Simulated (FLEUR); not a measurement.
**Ti$_{2}$C: 7 runs along one coordinate**

System: Ti$_{2}$C (R-3m, 3 atoms in the cell).
Method: Kohn-Sham DFT of a periodic cell, PBEsol, all-electron, no spin polarisation (FLEUR MaX-R8.1 (later development tree)).

The 7 runs differ only in the geometry, by an even scaling of the cell at fixed fractional positions. The structure derives from a Materials Project entry.

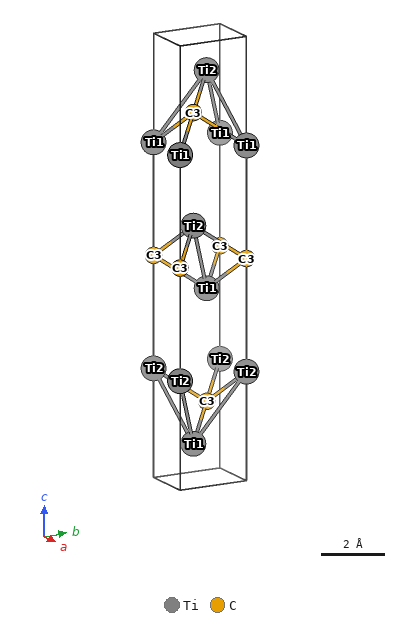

Figure 1. The structure of run 4 (ball-and-stick view of the cell 3 times as large as that of the calculation, set on its symmetry axes, seen slightly off an axis; atoms are numbered from 1 in the order of the input). An atom can appear more than once, as a periodic image.

## Input of run 4
```
<?xml version="1.0" encoding="UTF-8" standalone="no"?>
<fleurInput fleurInputVersion="0.39">
   <comment>
      Ti2C                                                                                                
   </comment>
   <calculationSetup>
      <cutoffs Kmax="4.83" Gmax="15.0" GmaxXC="15.0" numbands="0"/>
      <scfLoop itmax="60" minDistance="0.00001" maxIterBroyd="15" imix="Anderson" alpha="0.05" precondParam="0.0" spinf="2.0" sdNocoIR="T"/>
      <coreElectrons ctail="T" frcor="F" kcrel="0" coretail_lmax="0"/>
      <xcFunctional name="PBEs" relativisticCorrections="F"/>
      <magnetism jspins="1"/>
      <soc l_soc="F" theta="0.0" phi="0.0" spav="F"/>
      <expertModes spex="0" secvar="F"/>
      <geometryOptimization l_f="T" forcealpha="1.0" forcemix="BFGS" epsdisp="0.0005" epsforce="0.0002"/>
      <ldaU l_linMix="F" mixParam="0.05" spinf="1.0"/>
   </calculationSetup>
   <cell>
      <bzIntegration valenceElectrons="28.0" mode="hist" fermiSmearingEnergy="0.00183747">
         <kPointListSelection listName="default-1"/>
         <!-- k-points included here -->
         <xi:include xmlns:xi="http://www.w3.org/2001/XInclude" href="kpts.xml"> </xi:include>
      </bzIntegration>
      <!-- symmetry operations included here -->
      <xi:include xmlns:xi="http://www.w3.org/2001/XInclude" href="sym.xml"> </xi:include>
      <bulkLattice scale="1.0">
         <bravaisMatrix>
            <row-1>    2.9114976027593991     1.6809539246219016     9.0967066482701107</row-1>
            <row-2>   -2.9114976027593991     1.6809539246219016     9.0967066482701107</row-2>
            <row-3>    0.0000000000000000    -3.3619078494327757     9.0967066482701107</row-3>
         </bravaisMatrix>
      </bulkLattice>
   </cell>
   <atomSpecies>
      <species name="Titanium (Ti)" element="Ti" atomicNumber="22">
         <mtSphere radius="2.03" gridPoints="691" logIncrement="0.017"/>
         <atomicCutoffs lmax="8" lnonsphr="8"/>
         <electronConfig flipSpins="F">
            <coreConfig>(1s1/2) (2s1/2) (2p1/2) (2p3/2)</coreConfig>
            <valenceConfig>(3s1/2) (3p1/2) (3p3/2) (4s1/2) (3d3/2) (3d5/2)</valenceConfig>
            <stateOccupation state="(3d3/2)" spinUp="0.400000" spinDown="0.400000"/>
            <stateOccupation state="(3d5/2)" spinUp="0.600000" spinDown="0.600000"/>
         </electronConfig>
         <energyParameters s="4" p="4" d="3" f="4"/>
         <lo type="SCLO" l="0" n="3" eDeriv="0"/>
         <lo type="SCLO" l="1" n="3" eDeriv="0"/>
         <lo type="SCLO" l="1" n="3" eDeriv="1"/>
         <lo type="SCLO" l="2" n="3" eDeriv="2"/>
         <lo type="SCLO" l="3" n="4" eDeriv="2"/>
      </species>
      <species name="Carbon (C)" element="C" atomicNumber="6">
         <mtSphere radius="1.55" gridPoints="529" logIncrement="0.02"/>
         <atomicCutoffs lmax="8" lnonsphr="8"/>
         <electronConfig flipSpins="F">
            <coreConfig>(1s1/2)</coreConfig>
            <valenceConfig>(2s1/2) (2p1/2) (2p3/2)</valenceConfig>
            <stateOccupation state="(2p1/2)" spinUp="0.333333" spinDown="0.333333"/>
            <stateOccupation state="(2p3/2)" spinUp="0.666667" spinDown="0.666667"/>
         </electronConfig>
         <energyParameters s="2" p="2" d="3" f="4"/>
         <lo type="SCLO" l="0" n="2" eDeriv="2"/>
         <lo type="SCLO" l="1" n="2" eDeriv="2"/>
         <lo type="SCLO" l="2" n="3" eDeriv="2"/>
      </species>
   </atomSpecies>
   <atomGroups>
      <atomGroup species="Titanium (Ti)">
         <relPos label="                   1">-.2454978300 -.2454978300 -.2454978300</relPos>
         <relPos label="                   2">.2454978300 .2454978300 .2454978300</relPos>
         <force calculate="T" relaxXYZ="TTT"/>
      </atomGroup>
      <atomGroup species="Carbon (C)">
         <relPos label="                   3">1.000/2.000 1.000/2.000 1.000/2.000</relPos>
         <force calculate="T" relaxXYZ="TTT"/>
      </atomGroup>
   </atomGroups>
   <output dos="F" band="F" slice="F">
      <checks vchk="F" cdinf="F"/>
      <bandDOS minEnergy="-.5*Htr" maxEnergy="0.5*Htr" sigma="0.015" storeEVData="T"/>
      <vacuumDOS vacdos="F" integ="F" star="F" nstars="0" locx1="0.0" locy1="0.0" locx2="0.0" locy2="0.0" nstm="0" tworkf="0.0"/>
      <unfoldingBand unfoldBand="F" supercellX="1" supercellY="1" supercellZ="1"/>
      <plotting iplot="0" polar="F">
         <plot TwoD="T" vec1="  1.0  0.0  0.0" vec2="  0.0  1.0  0.0" vec3="  0.0  0.0  1.0" zero="  0.0  0.0  0.0" file="plot"/>
      </plotting>
      <chargeDensitySlicing numkpt="0" minEigenval="0.0" maxEigenval="0.0" nnne="0" pallst="F"/>
      <specialOutput eonly="F"/>
      <moessbauerParams electricFieldGradient="T" isomerShift="T" coreHyperfine="T" valenceHyperfine="T"/>
      <magneticCircularDichroism mcd="F" energyLo="-10.0" energyUp="0.0"/>
   </output>
  <!-- We include the file relax.xml here to enable relaxations (see documentation) -->
  <xi:include xmlns:xi="http://www.w3.org/2001/XInclude" href="relax.xml"> <xi:fallback/> </xi:include>
</fleurInput>
```

Command:
```bash
inpgen -f crystal.txt -profile fastHighL; fleur_MPI
```

Lattice vectors (Å) and fractional positions of run 4:
```
   1.540698    0.889523    4.813770
  -1.540698    0.889523    4.813770
   0.000000   -1.779045    4.813770
Ti  0.754502  0.754502  0.754502
Ti  0.245498  0.245498  0.245498
C   0.500000  0.500000  0.500000
```

Run 6 has the same physical settings and fractional positions; its lattice vectors (Å) are:
```
   1.560973    0.901228    4.877116
  -1.560973    0.901228    4.877116
   0.000000   -1.802456    4.877116
```

## Results, with one run withheld

```csv
run,volume per atom (Å³),"free energy per atom, from the lowest run given (meV)"
1,12.403,10.82
2,12.667,1.81
3,12.931,0.00
4,13.194,4.63
5,13.458,15.13
6,13.722,?
7,13.986,51.39
```

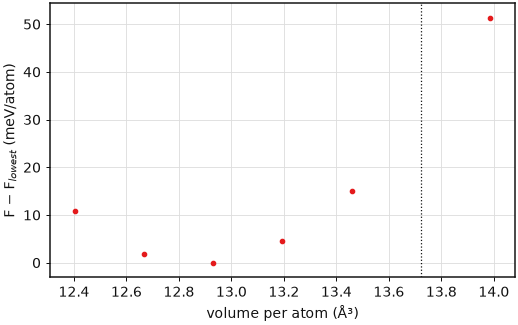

Figure 2. Free energy per atom of the runs given; the dotted line marks run 6.

Fit the runs given and predict run 6.

A cubic polynomial in V^(−2/3) (the Birch–Murnaghan form), fitted to the 6 runs given, misses them by at most 0.01 meV per atom. With x = V^(−2/3) − 0.18005 Å⁻², it reads F = 2.0569 − 2189.5 x + 5.3427e+05 x² + 1.2973e+05 x³ (meV per atom). At run 6 it gives 30.88 meV per atom, and the run itself gives 30.87. The fit has its minimum at 12.869 Å³ per atom, where V d²F/dV² gives 196 GPa. Cell shape and fractional positions are held, so this is the stiffness under even scaling; the relaxed bulk modulus wasn't computed.

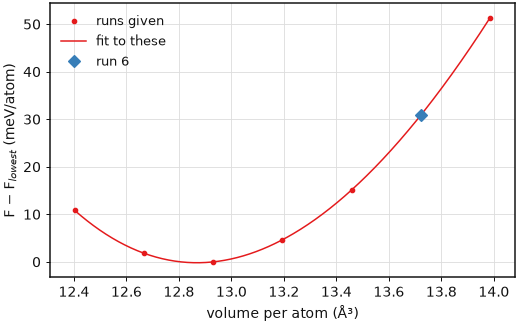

Figure 3. The fit and the withheld run.

## Output (run 6)
```
Welcome to FLEUR        (www.flapw.de)
      MaX-Release 8.1          (www.max-centre.eu)

 ========== k-point set info ==========
 Selected k-point list: default-1
 k-point list type: mesh
 10 x 10 x 10
 Number of k points: 116

 ------------Calculation Setup---------------------------
 Number of MPI-tasks      :            1
 Number of PE/node        :            1
 Number of OMP-threads    :            1
 Most efficient MPI parallelization for:
           1           2           4          29          58         116
 Additional eigenvalue parallelization possible
 Number of basis functions:          647
 Approximate size of matrices (H+S) per k-point:         0.006 GB
 --------------------------------------------------------

 Iteration:     1   Distance:      22.32596804 me/bohr^3

 Iteration:     2   Distance:      18.04541467 me/bohr^3

 Iteration:     3   Distance:       5.86543798 me/bohr^3

 Iteration:     4   Distance:       6.40850205 me/bohr^3

 Iteration:     5   Distance:       0.73284509 me/bohr^3

 Iteration:     6   Distance:       0.78084703 me/bohr^3

 Iteration:     7   Distance:       0.16386276 me/bohr^3

 Iteration:     8   Distance:       0.18176150 me/bohr^3

 Iteration:     9   Distance:       0.07405245 me/bohr^3

 Iteration:    10   Distance:       0.01302150 me/bohr^3

 Iteration:    11   Distance:       0.01381405 me/bohr^3

 Iteration:    12   Distance:       0.00270724 me/bohr^3

 Iteration:    13   Distance:       0.00058435 me/bohr^3

 Iteration:    14   Distance:       0.00029622 me/bohr^3

 Iteration:    15   Distance:       0.00009683 me/bohr^3

 Iteration:    16   Distance:       0.00007700 me/bohr^3

 Iteration:    17   Distance:       0.00002379 me/bohr^3

 Iteration:    18   Distance:       0.00000586 me/bohr^3

 ********************************************************************
 Run finished successfully
 Stop message:
   all done
 ********************************************************************
```

Wall-clock times with 3 atoms in the input: PBEsol equation of state (6 runs), 3.2 to 4 min each; PBEsol single point, 6.5 min. They ran on one thread of Arm Neoverse V2. The times give a sense of scale, and aren't a controlled comparison. The hosts were shared with other jobs, which can slow a run.
